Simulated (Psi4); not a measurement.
# B2PLYP/heavy-aug-cc-pVDZ (density fitting, density fitting for correlation, sweep point 3) run of SO2 (sulfur dioxide)

Aim: the vertical ionisation energy of SO2 (sulfur dioxide) at B2PLYP/heavy-aug-cc-pVDZ (density fitting, density fitting for correlation, sweep point 3), from 2 runs. 

Program for the calculation: Psi4 1.11.

**Experimental background.**

In its ground state SO$_2$ is a bent molecule with two equivalent, short S–O bonds of multiple-bond character, whose motions are a symmetric stretch $\nu_1$, a bend $\nu_2$ and an antisymmetric stretch $\nu_3$.

For the ground state, FTIR absorption of 1000 µL/L SO$_2$ in SF$_6$ at about atmospheric pressure has its characteristic peak at $1360$ cm$^{-1}$ [2]. The source calls this the symmetrical stretch [2], but the position is that of $\nu_3$; $\nu_1$ lies well below it. The monomer in its stable site in solid argon at 10 K has $\nu_3$ at $1355.0$ cm$^{-1}$ [3], and the small difference may come from the matrix.

Most of the values here are for the excited $\tilde{C}\,^1B_2$ state. Its 0–0 origin, from rotationally resolved UV spectra of earlier work, is $42573.450 \pm 0.004$ cm$^{-1}$ (uncertainties for this state are $2\sigma$) [1]. This origin includes the change in zero-point energy, which puts it roughly 700 cm$^{-1}$ below the difference between the potential minima. The same earlier work gives $\nu_2 = 377.483 \pm 0.004$ cm$^{-1}$, and a Coriolis-deperturbed fit based on earlier data gives $\nu_1 = 960.047 \pm 0.019$ cm$^{-1}$ [1].

IR-UV double resonance fluorescence in a supersonic jet places the $\nu_3$ fundamental at $212.576 \pm 0.006$ cm$^{-1}$ and the deperturbed levels $(0,0,3)$ and $(0,0,5)$ at $890.943 \pm 0.011$ and $1595.795 \pm 0.013$ cm$^{-1}$ [1]. The step from one to three quanta is thus 678 cm$^{-1}$, more than three times the fundamental, so no harmonic ladder describes this mode. Combination levels include $(0,1,1)$ at $582.196 \pm 0.010$ cm$^{-1}$, also deperturbed, and $(1,0,1)$ at $1261.311 \pm 0.007$ cm$^{-1}$ [1].

The effective rotational constants of the $\tilde{C}$ zero-point level, again from earlier work, are $A = 1.15050 \pm 0.00009$, $B = 0.34751 \pm 0.00005$ and $C = 0.26537 \pm 0.00004$ cm$^{-1}$ [1]. With one quantum of $\nu_3$ they become $1.1474 \pm 0.0016$, $0.3444 \pm 0.0005$ and $0.2614 \pm 0.0004$ cm$^{-1}$ [1].

In the absorption band between 190 and 220 nm, trace SO$_2$ in SF$_6$ has a peak at $205.79$ nm, located from the common zero of first-derivative spectra taken with an excimer lamp [4]. It is a single vibronic feature and not a vertical excitation energy.

Double ionisation of an effusive jet by $40.81$ eV photons, followed by electron and ion coincidences, yields O$_2^+$ + S$^+$ with an onset at about $35.3$ eV and peak intensity at about $36.2$ eV [5]. The channel arises from dication states in the region of $^3B_1$, $^1B_1$ and $^1B_2$, and its onset is well above the thermodynamic threshold for ground-state products [5].

Sources

[1] "Observation of b$_2$ symmetry vibrational levels of the SO$_2$ $\tilde{\mbox{C}}$ $^1$B$_2$ state: Vibrational level staggering, Coriolis interactions, and rotation-vibration constants" (2016, arXiv:1604.06817)
[2] "Electrochemical and Infrared Absorption Spectroscopy Detection of SF6 Decomposition Products" (2017, doi:10.3390/s17112627)
[3] "Structure and IR Spectroscopic Properties of HNCO Complexes with SO2 Isolated in Solid Argon" (2021, doi:10.3390/molecules26216441)
[4] "Application of Excimer Lamp in Quantitative Detection of SF6 Decomposition Component SO2" (2021, doi:10.3390/s21248165)
[5] "Abiotic molecular oxygen production -- ionic pathway from sulphur dioxide" (2021, arXiv:2108.12672)

The runs below aren't set against these values.

## (1) The system as given

The species is SO2 (3 atoms), meant as a singlet with charge 0. As SMILES, `O=S=O`. The shape is that of a PBE0-D4/def2-TZVP optimisation.

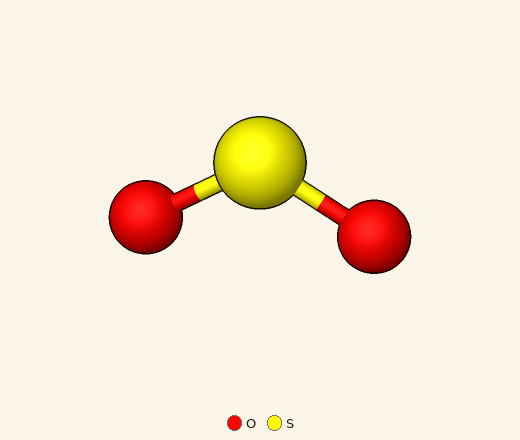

The structure, seen from a chosen angle (oxygen red, sulfur yellow).

## (2) The energy at B2PLYP/heavy-aug-cc-pVDZ (density fitting, density fitting for correlation, sweep point 3)

o2s.inp reads:

```
memory 1.6 GB

molecule {
  O     -1.84138693     1.22057410    -0.86834805
  S      0.50931899     0.67535032     0.35298194
  O      1.33206795    -1.89592443     0.51536611
  units au
  symmetry c1
}

set basis heavy-aug-cc-pVDZ
set puream true
set scf_type df
set dft_radial_points 99
set dft_spherical_points 590
set num_frozen_docc 7

e, wfn = energy("b2plyp", return_wfn=True)
```

The run is started by

```bash
$ psi4 -n 1 o2s.inp o2s.out
```

o2s.out:

```text
[...]
  Running in c1 symmetry.
[...]
  Nuclear repulsion =  108.393821819493866
[...]
  Multiplicity = 1
[...]
  Nalpha       = 16
  Nbeta        = 16
[...]
    Number of basis functions: 73
[...]
   @DF-RKS iter   1:  -547.98812236817321    1.14289e-01   9.66036e-03 DIIS/ADIIS
[...]
   @DF-RKS iter   8:  -548.18143327967471   -4.66343e-09   3.08196e-07 DIIS
[...]
    Orbital Energies [Eh]
    ---------------------
    Doubly Occupied:
       1A    -90.397386     2A    -19.808907     3A    -19.808889
       4A     -8.573165     5A     -6.419565     6A     -6.418619
       7A     -6.414146     8A     -1.316019     9A     -1.214477
      10A     -0.745475    11A     -0.589861    12A     -0.587954
      13A     -0.578338    14A     -0.441169    15A     -0.440803
      16A     -0.403718
[...]
  @DF-RKS Final Energy:  -548.18143327967471
   => Energetics <=
    Nuclear Repulsion Energy =            108.3938218194938656
    One-Electron Energy =                -970.1792636278883037
    Two-Electron Energy =                 334.0756564319113409
    DFT Exchange-Correlation Energy =     -20.4716479031914709
    Empirical Dispersion Energy =           0.0000000000000000
    VV10 Nonlocal Energy =                  0.0000000000000000
    Total Energy =                       -548.1814332796745930
[...]
 Multipole Moments:
 ------------------------------------------------------------------------------------
     Multipole            Electronic (a.u.)      Nuclear  (a.u.)        Total (a.u.)
 ------------------------------------------------------------------------------------
 L = 1.  Multiply by 2.5417464519 to convert [e a0] to [Debye]
 Dipole X            :          0.4929511            0.0041056            0.4970567
 Dipole Y            :          0.5429293            0.0045215            0.5474508
 Dipole Z            :          0.0000000           -0.0000000            0.0000000
 Magnitude           :                                                    0.7394374
[...]
```

Run time: 7.5 s. Hardware: 1 thread of Intel Xeon at 2.70GHz, shared host; peak memory 0.59 GiB.

## (3) The doublet cation at the same level

job.dat reads:

```
memory 1600 MB

molecule system {
  1 2
  O     -1.84138693     1.22057410    -0.86834805
  S      0.50931899     0.67535032     0.35298194
  O      1.33206795    -1.89592443     0.51536611
  units au
  symmetry c1
}

set basis heavy-aug-cc-pVDZ
set reference uks
set puream true
set scf_type df
set dft_radial_points 99
set dft_spherical_points 590
set num_frozen_docc 7
set maxiter 100

e, wfn = energy('b2plyp', return_wfn=True)
```

The run is started by

```bash
$ psi4 -n 1 job.dat job.out
```

job.out:

```text
[...]
  Running in c1 symmetry.
[...]
  Nuclear repulsion =  108.393821819493866
[...]
  Multiplicity = 2
[...]
  Nalpha       = 16
  Nbeta        = 15
[...]
    Number of basis functions: 73
[...]
   @DF-UKS iter   1:  -547.50952349844238    5.92888e-01   9.32081e-03 ADIIS/DIIS
[...]
   @DF-UKS iter  11:  -547.73137386065662   -4.95983e-08   7.14151e-07 DIIS
[...]
   @S^2 Observed:                7.761914081E-01
[...]
    Orbital Energies [Eh]
    ---------------------
    Alpha Occupied:
       1A    -90.749673     2A    -20.177466     3A    -20.177450
       4A     -8.924579     5A     -6.769869     6A     -6.769048
       7A     -6.768272     8A     -1.665885     9A     -1.570049
      10A     -1.090262    11A     -0.940007    12A     -0.923764
      13A     -0.901536    14A     -0.785360    15A     -0.773763
      16A     -0.772120
    Alpha Virtual:
      17A     -0.399451    18A     -0.201045    19A     -0.174702
      20A     -0.136665    21A     -0.103730    22A     -0.080187
      23A     -0.059367    24A     -0.015249    25A     -0.007163
[...]
  @DF-UKS Final Energy:  -547.73137386065662
   => Energetics <=
    Nuclear Repulsion Energy =            108.3938218194938656
    One-Electron Energy =                -959.3420144415429149
    Two-Electron Energy =                 323.4978349038026408
    DFT Exchange-Correlation Energy =     -20.2810161424102340
    Empirical Dispersion Energy =           0.0000000000000000
    VV10 Nonlocal Energy =                  0.0000000000000000
    Total Energy =                       -547.7313738606566176
[...]
 Multipole Moments:
 ------------------------------------------------------------------------------------
     Multipole            Electronic (a.u.)      Nuclear  (a.u.)        Total (a.u.)
 ------------------------------------------------------------------------------------
 L = 1.  Multiply by 2.5417464519 to convert [e a0] to [Debye]
 Dipole X            :          0.4968062            0.0041056            0.5009117
 Dipole Y            :          0.5471305            0.0045215            0.5516519
 Dipole Z            :          0.0000000           -0.0000000            0.0000000
 Magnitude           :                                                    0.7451392
[...]
```

Run time: 11 s. Hardware: 1 thread of Intel Xeon at 2.70GHz, shared host; peak memory 0.59 GiB.

## (4) Results

Level: B2PLYP/heavy-aug-cc-pVDZ (density fitting, density fitting for correlation, sweep point 3), 7 core orbitals frozen.

```
                                                                quantity          value
                                               singlet SO2: total energy  -548.36994 Eh
                          singlet SO2: HOMO energy (SCF part's orbitals)      -10.99 eV
                          singlet SO2: LUMO energy (SCF part's orbitals)       -2.18 eV
                        singlet SO2: HOMO–LUMO gap (SCF part's orbitals)        8.80 eV
                                            doublet cation: total energy  -547.92287 Eh
doublet cation: HOMO energy (SCF part's orbitals) (highest over α and β)      -19.72 eV
 doublet cation: LUMO energy (SCF part's orbitals) (lowest over α and β)      -13.53 eV
                                                    doublet cation: ⟨S²⟩          0.776
                      vertical ionisation energy (to the doublet cation)      12.165 eV
```

The vertical ionisation energy comes to 12.17 eV (281 kcal/mol). The negative HOMO energy of the first species, 10.99 eV, lies 1.18 eV below that difference.
